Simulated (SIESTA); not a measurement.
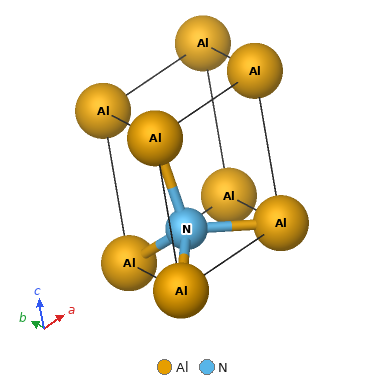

System: AlN, space group F-43m (No. 216). The picture shows the cell.

The given structure:
```
CELL_PARAMETERS angstrom
0.00000 2.19478 2.19478
2.19478 0.00000 2.19478
2.19478 2.19478 0.00000
ATOMIC_POSITIONS crystal
Al 0.00000 0.00000 0.00000
N 0.25000 0.25000 0.25000
```

Computed with SIESTA 5.4.2: DFT in numerical atomic orbitals with pseudopotentials, no spin polarisation; elastic constants in Voigt order on the axes of the given cell. Level: PBEsol.

```csv
setting,value
k mesh,8×8×8
occupations,Fermi–Dirac
smearing width,0.05 eV
potentials,"PseudoDojo 0.4 standard, converted to PSML, two zetas on semicore shells"
program settings,"basis DZP, mesh cutoff 800 Ry"
```

Describe the result: the Young's modulus as a function of direction in the xy, xz and yz planes.

Over all directions E runs from 176 to 419 GPa, a ratio of 2.4. E is 176 GPa along x, y and z alike, and 419 GPa along the body diagonal x + y + z. The Hill averages are K = 202 GPa and G = 120 GPa; K/G = 1.68.

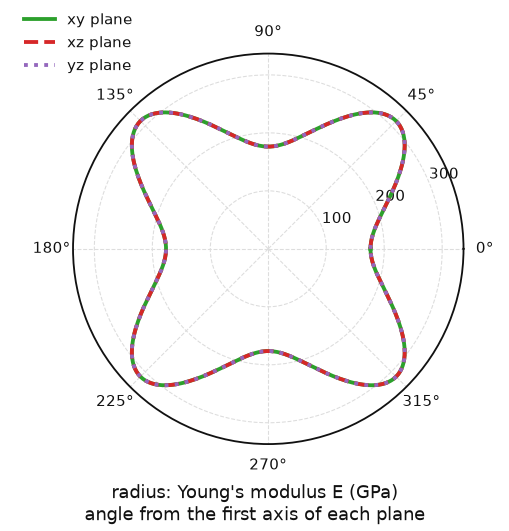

Caveats: mulliken charges of long orbitals.

The PBEsol elastic-constant run behind this (2 atoms in its input) needed 19 min of wall time on one thread of AMD EPYC 9R45 (Zen 5). The host was shared with other jobs, which can slow a run.
